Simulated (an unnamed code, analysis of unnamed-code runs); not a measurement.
# Ba2ZnF6 (I4/mmm), V_F hop (2.9 Å): attempt frequency at charge 0, part 2 of 2

Aim: the prefactor of a hop in Ba2ZnF6 (I4/mmm) (V_F hop (2.9 Å), charge 0) from the modes of the moving atom at the start and at the top of a path found beforehand. Model: a cell of 54 host atoms with 1 F taken out.

unnamed code; plane-wave PAW DFT, PBEsol; finite-difference force constants of the moving atom alone.

So far. Step 2 (Vibrations of the moving atom at the start point): The three modes are 138, 148 and 353 cm⁻¹: all real, a minimum for this atom with the others held.

**3. Vibrations of the moving atom at the top of the path**

The same at the top, where the mode along the path should be imaginary.

The input, q0_M1.top.modes/input.yaml:

```yaml
crystal:
  lattice:
    - [0.0, -8.21403502, 0.0]
    - [12.32105253, 0.0, 0.0]
    - [-2.05350875, 2.05350875, 7.92981408]
  atoms:
    - { symbol: Ba, position: [0.41783735, 0.27604453, 0.68710165] }
    - { symbol: Ba, position: [0.06811758, 0.04601182, 0.30202671] }
[... 7 atom lines left out ...]
    - { symbol: Ba, position: [0.42594573, 0.61303899, 0.6925168] }
[... 1 atom line left out ...]
    - { symbol: Zn, position: [0.24954306, 0.49599535, 0.00390153] }
    - { symbol: F, position: [0.31912961, 0.53671429, 0.25047094] }
    - { symbol: F, position: [0.18491274, 0.45143516, 0.75707198] }
[... 3 atom lines left out ...]
    - { symbol: F, position: [0.016654, 0.5425525, 0.00960649] }
[... 2 atom lines left out ...]
    - { symbol: Zn, position: [0.25008896, 0.84233289, 0.00313349] }
[... 1 atom line left out ...]
    - { symbol: F, position: [0.20404559, 0.76576178, 0.77282752] }
    - { symbol: F, position: [0.46624364, 0.57192576, -0.00029899] }
[... 14 atom lines left out ...]
    - { symbol: Zn, position: [0.72966364, 0.50186433, -0.0029218] }
[... 6 atom lines left out ...]
    - { symbol: Ba, position: [0.57629123, 0.71630661, 0.30947203] }
[... 3 atom lines left out ...]
    - { symbol: F, position: [0.75829306, 0.66920632, -0.03057106] }
[... 2 atom lines left out ...]
    - { symbol: F, position: [0.50539454, 0.82689779, 0.04619291] }
  symmetry: { detect: false }
basis:
  ecutwfc: 420
  xc_grid: 2
hamiltonian:
  xc: pbesol
kpoints:
  mp_grid: { grid: [1, 1, 1], shift: [0.25, 0.25, 0.25] }
magnetization:
  spin_polarized: true
  initial_magnetization: 1
  spin_locking: { lock_magnetization: hard }
scf:
  occupations: { method: fixed }
  max_iter: 120
phonons:
  supercell: [1, 1, 1]
  displaced_sites: [23]
  amplitude: 0.02
```

Launch:

```sh
$ dft run input.yaml --threads 4 --pin off --max-ram 14131MiB --backend cpu --events-out ev --progress --plain --runs-dir out
```

Numbers of over 12 decimals in the logs are rounded to 6 here.

The program printed:

```text
[...]
Crystal: 53 atoms, lattice volume = 802.541 Å³
Basis set: ecut = 420 eV, 15695 PW (Γ), exchange–correlation on 120×180×120 points (8 copies of the dense FFT grid, shifted against one another)
Bands: 272, of which v1, the nominal top of the filled ones, is band 219 counted from 1 (218 counted from 0)
Symmetry: 1 space group operations
k-points: 1
[...]
Starting moments: Σ|m| = 1 μB on 53 of 53 sites
[...]
SCF 1 converged in 13 iterations: F = -118129.623268 eV  dr2 = 9.75e-8
[...]
SCF iter   5: F=-118129.623268 eV  HF=-118129.623268 eV  |F-HF|=1.02e-10  |Δ(HF+E_count)|=  4.22e-10  Δρ=9.20e-8 (↑8.65e-8 ↓9.20e-8)  dr2=2.29e-10  dr2_m=1.79e-12  M=1.000 μB ∫|m|=1.040 μB  ethr=1.00e-12  ⟨swp⟩=13.5  Hψ=3576  notcnv=0
SCF 2 converged in 5 iterations: F = -118129.623268 eV  dr2 = 2.29e-10
[...]
SCF iter  11: F=-118129.623017 eV  HF=-118129.623017 eV  |F-HF|=5.82e-11  |Δ(HF+E_count)|=  2.91e-11  Δρ=5.55e-8 (↑5.55e-8 ↓5.53e-8)  dr2=6.23e-11  dr2_m=8.24e-14  M=1.000 μB ∫|m|=1.040 μB  ethr=1.00e-12  ⟨swp⟩=4.0  Hψ=1532  notcnv=0
SCF 3 converged in 11 iterations: F = -118129.623017 eV  dr2 = 6.23e-11
[...]
SCF iter   8: F=-118129.623004 eV  HF=-118129.623004 eV  |F-HF|=1.46e-11  |Δ(HF+E_count)|=  1.46e-11  Δρ=1.57e-8 (↑1.50e-8 ↓1.57e-8)  dr2=1.04e-11  dr2_m=1.39e-13  M=1.000 μB ∫|m|=1.040 μB  ethr=1.00e-12  ⟨swp⟩=3.5  Hψ=1427  notcnv=0
SCF 4 converged in 8 iterations: F = -118129.623004 eV  dr2 = 1.04e-11
[...]
SCF iter  11: F=-118129.622660 eV  HF=-118129.622660 eV  |F-HF|=4.37e-11  |Δ(HF+E_count)|=  2.91e-11  Δρ=5.02e-8 (↑4.96e-8 ↓5.02e-8)  dr2=4.78e-11  dr2_m=3.27e-13  M=1.000 μB ∫|m|=1.040 μB  ethr=1.00e-12  ⟨swp⟩=4.0  Hψ=1560  notcnv=0
SCF 5 converged in 11 iterations: F = -118129.622660 eV  dr2 = 4.78e-11
[...]
SCF iter   8: F=-118129.622886 eV  HF=-118129.622886 eV  |F-HF|=0.00e0  |Δ(HF+E_count)|=  5.82e-11  Δρ=1.79e-8 (↑1.78e-8 ↓1.79e-8)  dr2=1.34e-11  dr2_m=1.95e-13  M=1.000 μB ∫|m|=1.040 μB  ethr=1.00e-12  ⟨swp⟩=3.5  Hψ=1427  notcnv=0
SCF 6 converged in 8 iterations: F = -118129.622886 eV  dr2 = 1.34e-11
[...]
SCF iter  10: F=-118129.622565 eV  HF=-118129.622565 eV  |F-HF|=5.82e-11  |Δ(HF+E_count)|=  4.37e-11  Δρ=1.60e-8 (↑1.60e-8 ↓1.58e-8)  dr2=7.01e-12  dr2_m=1.36e-14  M=1.000 μB ∫|m|=1.040 μB  ethr=1.00e-12  ⟨swp⟩=4.0  Hψ=1533  notcnv=0
SCF 7 converged in 10 iterations: F = -118129.622565 eV  dr2 = 7.01e-12
[...]
SCF iter   7: F=-118129.622586 eV  HF=-118129.622586 eV  |F-HF|=5.82e-11  |Δ(HF+E_count)|=  7.28e-11  Δρ=5.89e-8 (↑5.89e-8 ↓5.85e-8)  dr2=9.13e-11  dr2_m=1.31e-13  M=1.000 μB ∫|m|=1.040 μB  ethr=1.00e-12  ⟨swp⟩=4.0  Hψ=1690  notcnv=0
SCF 8 converged in 7 iterations: F = -118129.622586 eV  dr2 = 9.13e-11
SCF converged after 5 iterations
Magnetization: 1.0000 μB (219.0000 up, 218.0000 down)
Absolute magnetization: 1.0447 μB (∫|ρ↑−ρ↓|, with the PAW one-centre terms)
[...]
Per-site moments (μB) at R_I (Å): [(0.00857021, 1.050758), (0.000328229, 1.051501), (0.00133111, 0.791821), [... 50 left out ...]
Free energy (F): -118129.623268 eV
[...]
Internal energy: -118129.623268 eV  (E = F + TS)
E sigma→0 (E₀):  -118129.623268 eV
Fermi energy:    9.831945 (↑ 9.831945, ↓ 5.431880) eV
[...]
--- Forces (eV/Å), atoms counted from 1 ---
  atom   1  Ba    -0.00078566    -0.00010172    -0.00029534
  atom   2  Ba    -0.00151013    -0.00059151     0.00041045
  [... 7 atoms left out ...]
  atom  10  Ba     0.00179662     0.00064638    -0.00201643
  [... 1 atom left out ...]
  atom  12  Zn    -0.00079886     0.00143431     0.00164299
  atom  13  F      0.00034692    -0.00151212    -0.00044242
  atom  14  F     -0.00090176    -0.00152080    -0.00155574
  [... 3 atoms left out ...]
  atom  18  F      0.00104799    -0.00267657    -0.00084084
  [... 2 atoms left out ...]
  atom  21  Zn    -0.00164693     0.00004509     0.00148821
  [... 2 atoms left out ...]
  atom  24  F      0.00039718    -0.00444764    -0.00053221
  [... 14 atoms left out ...]
  atom  39  Zn     0.00236871     0.00575634     0.00185572
  [... 6 atoms left out ...]
  atom  46  Ba     0.00175105     0.00151027     0.00144969
  [... 6 atoms left out ...]
  atom  53  F     -0.00014386     0.00123461    -0.00121827
  max |Σ_I F_I| component: 2.30e-6 eV/Å
--- Band table (eV) ---
[...]
transpose residual: 1.9e-3 eV/Å²
[...]
frequencies among the named sites at Γ of the cell (cm⁻¹): -143.13 222.26 272.94
  unstable modes among the named sites: 1
  frequencies as built, with no sum rule (cm⁻¹): -143.13 222.25 272.94
  zero-point energy: 0.030698 eV/cell   skipped modes (ω ≤ 0): 1, of them read as no rigid motion or as one in doubt: 1 (1.000e0 modes/cell left out, lowest -143.13 cm⁻¹)
[...]
```

Run time: 2.9 min. Hardware: 4 threads of Arm Neoverse V2, shared host; peak memory 2.4 GiB.

This step gave:

```yaml
free_energy: -118129.6233 eV
total_moment: 1 μB
integral_of_the_absolute_spin_density: 1.045 μB
spin_contamination: 0.001515
frequencies_of_moving_atom: -143.1, 222.3, 272.9 cm⁻¹ (negative: imaginary)
```

The three modes are 143i, 222 and 273 cm⁻¹: one imaginary, a saddle of first order for this atom with the others held.

**4. Attempt frequency and hop rate**

Analysis of the runs above: harmonic transition-state theory from the moving atom's modes alone (Vineyard), PBEsol.

It gives:

```
attempt frequency : 3.548 THz
```

Table of hop rate by temperature:

```
temperature (K)  hop rate (1/s)
            200          7.9e-9
            300          0.0605
            400             167
            600           4.6e5
            800           2.4e7
           1000           2.6e8
```

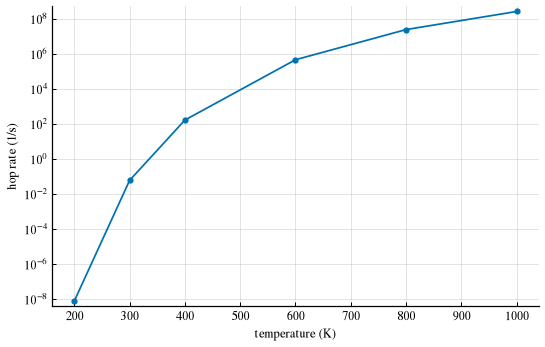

Hop rate against temperature.

**5. What came out**

```yaml
attempt_frequency_attempt_frequency_and_hop_rate: 3.55 THz
```

The attempt frequency, the product of the three frequencies at the start over that of the two real ones at the top (Vineyard), is 3.5 THz. With the barrier of 0.82 eV it gives 4.6e+05 hops a second at 600 K along this one path; equivalent neighbouring sites multiply that. The host's atoms were held, though they move along the path too, so the prefactor is rough. What this leaves open: one k-point off the zone centre stands for the whole zone; periodic copies of the defect are only 8.2 Å apart; PBEsol makes the gap too small and tends to spread out bound carriers; spin–orbit coupling, which can matter with heavy atoms, is left out.

[Logs are printed without paths, hosts, clocks, repeated set-up lines and the standing remarks that a program may print on its own settings, such as how far it seeks lower states.]

[Hosts, paths, dates, database ids (printed as entryN), source tags and the programs' standing remarks are cut or masked in the printed files.]
